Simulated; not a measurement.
# C₂H₉NSn: single points with varied inputs, part 2 of 2

Gaussian basis; the settings change from run to run. Earlier steps stand in the parts before.

## Step 7: B97/STO-3G

in.yaml reads:

```yaml
crystal:
  periodic: [false, false, false]
  atoms:
    - {symbol: C, position_ang: [-1.219442, 1.405217, -0.632259]}
    - {symbol: Sn, position_ang: [-0.207229, -0.449254, -0.321478]}
    - {symbol: C, position_ang: [1.911817, -0.139538, -0.161343]}
    - {symbol: N, position_ang: [-1.015899, -1.233805, 1.377795]}
    - {symbol: H, position_ang: [-2.294881, 1.231623, -0.668558]}
    - {symbol: H, position_ang: [-1.000792, 2.089638, 0.188653]}
    - {symbol: H, position_ang: [-0.899990, 1.867384, -1.567033]}
    - {symbol: H, position_ang: [-0.557613, -1.598805, -1.543927]}
    - {symbol: H, position_ang: [2.415870, -1.084682, 0.043302]}
    - {symbol: H, position_ang: [2.125865, 0.556648, 0.650946]}
    - {symbol: H, position_ang: [2.306249, 0.275108, -1.090501]}
    - {symbol: H, position_ang: [-0.749768, -0.743043, 2.222167]}
    - {symbol: H, position_ang: [-0.793586, -2.211191, 1.517137]}
basis:
  gaussian: {orbitals: STO-3G}
hamiltonian: {xc: {name: B97}}
output: {forces: true}
```

Started as:

```sh
$ dft run in.yaml --threads 4 --pin off --events-out ev --progress --plain --max-ram 10444MiB
```

What it wrote, shortened:

```text
Functional definition: B97
  name "B97"
  cite "Becke, J. Chem. Phys. 107, 8554 (1997) doi:10.1063/1.475007"
[...]
      + integral(e_c_pw_opposite_spin*poly(b97_u_opposite, cos0, cos1, cos2))
693 factors; integrals over basis functions are off by at most 2.9e-5 eV
[...]
mean field -165986.81540319 eV, -6099.9029561629 hartree, gradient 3.1e-5 eV, S^2 0.000000; 0 other end points of the search recorded, 0 dependent functions left out
[...]
reference -165986.81542120 eV, -6099.9029568248 hartree; 39, 39 occupied and 12, 12 virtual orbitals, 693 factors
Total energy: -165986.81542120 eV, -6099.9029568248 hartree
Atom 0 at    -1.219442     1.405217    -0.632259 Å, force     0.666408    -0.970199     0.172184 eV/Å
Atom 1 at    -0.207229    -0.449254    -0.321478 Å, force    -0.459843    -0.813031    -0.044660 eV/Å
[...]
Atom 3 at    -1.015899    -1.233805     1.377795 Å, force    -0.675972     1.338035    -2.673679 eV/Å
Atom 4 at    -2.294881     1.231623    -0.668558 Å, force    -0.302443     0.154687    -0.047185 eV/Å
Atom 5 at    -1.000792     2.089638     0.188653 Å, force    -0.084149     0.306653     0.099026 eV/Å
Atom 6 at    -0.899990     1.867384    -1.567033 Å, force    -0.064456     0.260593    -0.198355 eV/Å
Atom 7 at    -0.557613    -1.598805    -1.543927 Å, force     0.262672     0.749671     0.712580 eV/Å
Atom 8 at     2.415870    -1.084682     0.043302 Å, force     0.299502    -0.139119     0.049484 eV/Å
Atom 9 at     2.125865     0.556648     0.650946 Å, force     0.264234     0.142385     0.145515 eV/Å
Atom 10 at     2.306249     0.275108    -1.090501 Å, force     0.257721     0.091261    -0.134209 eV/Å
Atom 11 at    -0.749768    -0.743043     2.222167 Å, force     0.536010     0.661380     1.570757 eV/Å
Atom 12 at    -0.793586    -2.211191     1.517137 Å, force     0.487393    -1.670583     0.447592 eV/Å
Dipole moment:     0.264705    -0.017968     0.022370 e Å
```

It took 2.2 s on 4 threads of Arm Neoverse V1, shared host.

Largest force 3.065 eV/Å, dipole 1.28 D.

## Step 8: wB97X-V/STO-3G

in.yaml, as its differences from that of step 7:

```diff
@@ -18,3 +18,3 @@
   gaussian: {orbitals: STO-3G}
-hamiltonian: {xc: {name: B97}}
+hamiltonian: {xc: {name: wB97X-V}}
 output: {forces: true}
```

Same command.

What it wrote, shortened:

```text
Functional definition: wB97X-V
  name "wB97X-V"
  cite "Mardirossian & Head-Gordon, Phys. Chem. Chem. Phys. 16, 9904 (2014) doi:10.1039/C3CP54374A"
  cite "Becke, J. Chem. Phys. 107, 8554 (1997) doi:10.1063/1.475007"
  cite "Vydrov & Van Voorhis, J. Chem. Phys. 133, 244103 (2010) doi:10.1063/1.3521275"
[...]
      + integral(e_c_pw_opposite_spin*poly(b97_u_opposite, cos0, cos1)) + vv10(b, c)
693 factors; integrals over basis functions are off by at most 2.9e-5 eV
202 factors; integrals over basis functions are off by at most 1.7e-6 eV
[...]
mean field -165982.99604867 eV, -6099.7625974730 hartree, gradient 1.7e-5 eV, S^2 0.000000; 0 other end points of the search recorded, 0 dependent functions left out
[...]
reference -165982.99604728 eV, -6099.7625974219 hartree; 39, 39 occupied and 12, 12 virtual orbitals, 693 factors
Total energy: -165982.99604728 eV, -6099.7625974219 hartree
[...]
Atom 3 at    -1.015899    -1.233805     1.377795 Å, force    -0.386580     1.327641    -2.638137 eV/Å
Atom 4 at    -2.294881     1.231623    -0.668558 Å, force    -0.177454     0.170279    -0.040822 eV/Å
Atom 5 at    -1.000792     2.089638     0.188653 Å, force    -0.106097     0.222473     0.008177 eV/Å
Atom 6 at    -0.899990     1.867384    -1.567033 Å, force    -0.099809     0.206515    -0.092048 eV/Å
Atom 7 at    -0.557613    -1.598805    -1.543927 Å, force     0.307071     0.876637     0.823396 eV/Å
Atom 8 at     2.415870    -1.084682     0.043302 Å, force     0.239873    -0.030877     0.026763 eV/Å
Atom 9 at     2.125865     0.556648     0.650946 Å, force     0.237606     0.063157     0.053332 eV/Å
Atom 10 at     2.306249     0.275108    -1.090501 Å, force     0.201476     0.042192    -0.026869 eV/Å
Atom 11 at    -0.749768    -0.743043     2.222167 Å, force     0.458735     0.555431     1.377502 eV/Å
Atom 12 at    -0.793586    -2.211191     1.517137 Å, force     0.420226    -1.447062     0.410034 eV/Å
Dipole moment:     0.275441    -0.016138     0.003976 e Å
```

Run time: 3.6 s. Hardware: 4 threads of Arm Neoverse V1, shared host.

Largest force 2.979 eV/Å, dipole 1.33 D.

## Step 9: PBE-QIDH/STO-3G

in.yaml, as its differences from that of step 8:

```diff
@@ -18,3 +18,3 @@
   gaussian: {orbitals: STO-3G}
-hamiltonian: {xc: {name: wB97X-V}}
+hamiltonian: {xc: {name: PBE-QIDH}}
 output: {forces: true}
```

The command is unchanged.

What it wrote, shortened:

```text
Functional definition: PBE-QIDH
  name "PBE-QIDH"
  cite "Brémond, Sancho-García, Pérez-Jiménez & Adamo, J. Chem. Phys. 141, 031101 (2014) doi:10.1063/1.4890314"
  cite "Perdew, Burke & Ernzerhof, Phys. Rev. Lett. 77, 3865 (1996) doi:10.1103/PhysRevLett.77.3865"
[...]
693 factors; integrals over basis functions are off by at most 2.9e-5 eV
[...]
mean field -165964.88205054 eV, -6099.0969203198 hartree, gradient 7.3e-6 eV, S^2 0.000000; 0 other end points of the search recorded, 0 dependent functions left out
21 core orbitals not correlated: weight in the atoms' cores, before any rotation towards them, 1.000 or more for the frozen orbitals, at most 0.000 for the correlated occupied ones
reference -165964.88205906 eV, -6099.0969206331 hartree; 18, 18 occupied and 12, 12 virtual orbitals, 693 factors
second order -5.90258365 eV of doubles, -0.00000000 eV of singles
[...]
Atom 3 at    -1.015899    -1.233805     1.377795 Å, force    -0.440653     1.200287    -2.378469 eV/Å
Atom 4 at    -2.294881     1.231623    -0.668558 Å, force    -0.023510     0.199589    -0.037355 eV/Å
Atom 5 at    -1.000792     2.089638     0.188653 Å, force    -0.139823     0.123541    -0.112770 eV/Å
Atom 6 at    -0.899990     1.867384    -1.567033 Å, force    -0.148487     0.140928     0.042428 eV/Å
Atom 7 at    -0.557613    -1.598805    -1.543927 Å, force     0.300092     0.859412     0.797399 eV/Å
Atom 8 at     2.415870    -1.084682     0.043302 Å, force     0.171076     0.105522    -0.002100 eV/Å
Atom 9 at     2.125865     0.556648     0.650946 Å, force     0.209894    -0.038754    -0.063981 eV/Å
Atom 10 at     2.306249     0.275108    -1.090501 Å, force     0.148661    -0.018024     0.107718 eV/Å
Atom 11 at    -0.749768    -0.743043     2.222167 Å, force     0.456075     0.403028     1.141985 eV/Å
Atom 12 at    -0.793586    -2.211191     1.517137 Å, force     0.433433    -1.170044     0.381656 eV/Å
Dipole moment:     0.280273    -0.010997    -0.002263 e Å
```

Wall time 2.2 s (4 threads of Arm Neoverse V1, shared host).

Largest force 2.700 eV/Å, dipole 1.35 D.

## Step 10: r2SCAN0/def2-SVP

Set apart from the defaults: charge -1, multiplicity 2, D4 dispersion.

in.yaml, as its differences from that of step 9:

```diff
@@ -17,4 +17,6 @@
 basis:
-  gaussian: {orbitals: STO-3G}
-hamiltonian: {xc: {name: PBE-QIDH}}
+  gaussian: {orbitals: def2-SVP}
+total_charge: -1
+magnetization: {spin_polarized: true, initial_magnetization: 1}
+hamiltonian: {xc: {name: r2SCAN0}, dispersion: d4}
 output: {forces: true}
```

The command is unchanged.

What it wrote, shortened:

```text
Functional definition: r2SCAN0
  name "r2SCAN0"
  cite "Bursch, Neugebauer, Ehlert & Grimme, J. Chem. Phys. 156, 134105 (2022) doi:10.1063/5.0086040"
  cite "Furness, Kaplan, Ning, Perdew & Sun, J. Phys. Chem. Lett. 11, 8208 (2020) doi:10.1021/acs.jpclett.0c02405"
  cite "Furness, Kaplan, Ning, Perdew & Sun, J. Phys. Chem. Lett. 11, 9248 (2020) doi:10.1021/acs.jpclett.0c03077"
  parent r2scan
[...]
1247 factors; integrals over basis functions are off by at most 1.3e-3 eV
[...]
mean field -9535.37363241 eV, -350.4185176825 hartree, gradient 8.6e-7 eV, S^2 0.753622; 5 other end points of the search recorded, 0 dependent functions left out
[...]
reference -9535.37364477 eV, -350.4185181368 hartree; 26, 25 occupied and 87, 88 virtual orbitals, 1247 factors
Total energy: -9535.45979493 eV, -350.4216840967 hartree
[...]
Atom 3 at    -1.015899    -1.233805     1.377795 Å, force    -1.911466    -0.259878     0.073359 eV/Å
Atom 4 at    -2.294881     1.231623    -0.668558 Å, force    -0.279197    -0.026167     0.005778 eV/Å
Atom 5 at    -1.000792     2.089638     0.188653 Å, force     0.082842    -0.068266     0.134420 eV/Å
Atom 6 at    -0.899990     1.867384    -1.567033 Å, force    -0.000065     0.384346    -0.387808 eV/Å
Atom 7 at    -0.557613    -1.598805    -1.543927 Å, force    -0.104451     0.077751    -0.630918 eV/Å
Atom 8 at     2.415870    -1.084682     0.043302 Å, force     0.021053    -0.304392     0.112441 eV/Å
Atom 9 at     2.125865     0.556648     0.650946 Å, force    -0.140398     0.101335     0.226129 eV/Å
Atom 10 at     2.306249     0.275108    -1.090501 Å, force     0.637694     0.332615    -0.531282 eV/Å
Atom 11 at    -0.749768    -0.743043     2.222167 Å, force     0.432717     0.529352     0.567656 eV/Å
Atom 12 at    -0.793586    -2.211191     1.517137 Å, force     0.366401    -0.911896     0.109304 eV/Å
Dipole moment:     0.044089     0.320408    -0.659475 e Å
```

Wall time 21 s (4 threads of Arm Neoverse V1, shared host); peak memory 0.45 GiB.

Largest force 1.930 eV/Å, ⟨S²⟩ 0.754.

## Step 11: The runs in one table

| level | charge | multiplicity | geometry | functions | energy (eV) | time |
| --- | --- | --- | --- | --- | --- | --- |
| r2SCAN50/def2-SVP | 0 | 1 | relaxed | 113 | -9537.020 | 3.2 s |
| revPBE0/x2c-TZVPPall | 0 | 1 | relaxed | 279 | -171784.324 | 4.4 s |
| PBE0/def2-mTZVPP | 0 | 1 | shaken | 143 | -9539.032 | 1.5 s |
| wB97/def2-TZVPP | 0 | 1 | relaxed | 269 | -9544.440 | 14 s |
| B97M-V/def2-mTZVP | 0 | 1 | relaxed | 120 | -9542.964 | 41 s |
| B97/STO-3G | 0 | 1 | relaxed | 51 | -165986.815 | 2.2 s |
| wB97X-V/STO-3G | 0 | 1 | relaxed | 51 | -165982.996 | 3.6 s |
| PBE-QIDH/STO-3G | 0 | 1 | relaxed | 51 | -165966.850 | 2.2 s |
| r2SCAN0/def2-SVP | -1 | 2 | relaxed | 113 | -9535.460 | 21 s |

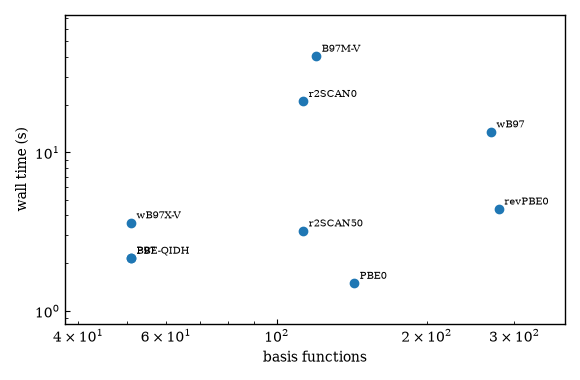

Wall time against the number of basis functions (shared host).

## Step 12: What came out

The summary covers parts 1 to 2.

| quantity | value |
| --- | --- |
| runs | 9 |
| quickest | PBE0/def2-mTZVPP, 1.5 s |
| slowest | B97M-V/def2-mTZVP, 41 s |
| spread of total energies, same state and geometry | 162247.3 eV |
| dipole, same state and geometry | 1.28 to 1.51 D |

In words: Run time spans a factor of 27, from PBE0/def2-mTZVPP to B97M-V/def2-mTZVP. The jobs differ in tasks and options as well as level. Total energies at one charge and spin differ by 162247 eV between levels, so only differences within one level mean anything. Some of these runs are scalar-relativistic and others not, which shifts the totals of all-electron atoms past neon by several eV an atom and more; core potentials, where a basis has them, take the core out of the total altogether. At the PBE0-D4/def2-TZVP geometry and in the same state, the sound runs without point charges leave forces up to 3.07 eV/Å (B97/STO-3G). At that geometry and state the dipole changes by 18 % between the lowest and highest value.
